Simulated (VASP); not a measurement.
# LaNi2As2: energy above the lowest point against volume scale, fitted and tested on a withheld row

System: LaNi2As2, 1 La, 2 Ni and 2 As in the cell, space group I4/mmm. From the study “LaNi2As2: structure and properties in VASP”.

Method: PBEsol, DFT+U (Ni d 4 eV), zero-moment start; plane waves and PAW (La, Ni, As) (VASP 6.6.1). Settings shared by all rows: PAW datasets (La, Ni, As), PAW release PBE 64, 8×8×8 k-mesh, ENCUT 400 eV, ISMEAR 1, SIGMA 0.2 eV. Spin-orbit coupling is left out, and with elements this heavy it would split and shift bands near the Fermi level. With an odd electron count and no spin the cell is a metal by construction. Modes at Γ alone can't show that the crystal is stable at other wave vectors. No search among competing phases was made, and a listed structure need not be the one stable at ambient conditions. All values are for a static lattice at zero temperature.

Computed values, one withheld:

```csv
volume scale,energy above the lowest point (meV/atom)
0.94,30.58
0.96,?
0.98,3.80
1,0.00
1.02,1.70
1.04,8.33
1.06,19.27
```

What energy above the lowest point should the row at volume scale = 0.96 hold? Fit a suitable law to the other rows.

**Law.** Energy against volume follows the Birch–Murnaghan form, which is a polynomial in the Eulerian strain: third order, a cubic in t = (V/1)^(−2/3) − 1. In symbols, E = c0 + c1 t + c2 t² + c3 t³, with energy above the lowest point in meV/atom.

**Fit.** Least squares on 6 rows gives c0 = 0.0072055, c1 = 70.1039, c2 = 15332.7 and c3 = 5749.23.

| volume scale | t | computed | fit | computed − fit |
| --- | --- | --- | --- | --- |
| 0.94 | 0.042113 | 30.58 | 30.581 | -0.001 |
| 0.98 | 0.01356 | 3.80 | 3.791 | 0.009 |
| 1 | 0 | 0.00 | 0.007 | -0.007 |
| 1.02 | -0.013115 | 1.70 | 1.712 | -0.012 |
| 1.04 | -0.025808 | 8.33 | 8.312 | 0.018 |
| 1.06 | -0.038101 | 19.27 | 19.277 | -0.007 |

The slope vanishes at t = -0.002289, so the minimum lies at V = 1 × (1 + t)^(−3/2) = 1.003.

Shape and fractional positions are held, so this modulus can lie above that of a cell free to relax.

**Prediction.** At volume scale = 0.96, t = 0.027588, so the law predicts 13.732 meV/atom. The computed value is 13.73 meV/atom, within one unit of its last digit of the prediction. The row lies between fitted rows, so this is an interpolation. The miss is of the size of the rounding of the printed values.

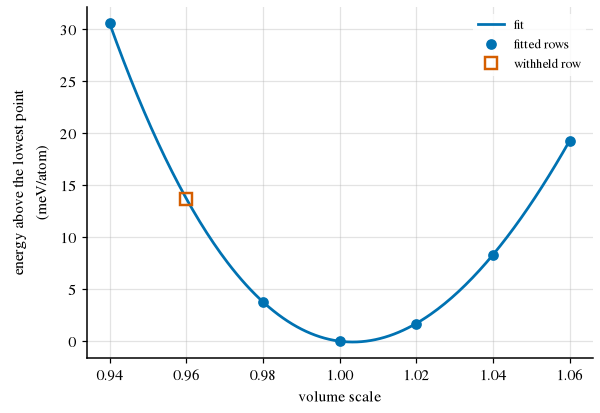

The rows, the fitted law and the withheld row.

Wall times in the study that this comes from, which may hold more runs than are used here (VASP, SCF, PBEsol+U, spin-polarised, LaNi2As2, 5 atoms, k-mesh 8×8×8, cutoff 400 eV): 7 runs, 63 to 91 s each, on 8 MPI ranks of Intel Xeon Platinum 8259CL at 2.50GHz (Skylake/Cascade Lake), shared host.

[Lines on the potential files, build, host, timing and source positions are cut from VASP's logs without a mark.]

[Logs are printed without paths, hosts, clocks, repeated set-up lines and the standing remarks that a program may print on its own settings, such as how far it seeks lower states.]

[Hosts, paths, dates, database ids (printed as entryN), source tags and the programs' standing remarks are cut or masked in the printed files.]

[A measured line is paired with the nearest computed mode of its activity, which favours agreement.]

[In band tables of VASP the shares of atoms and orbitals are scaled to a sum of 1 inside the atoms' spheres.]
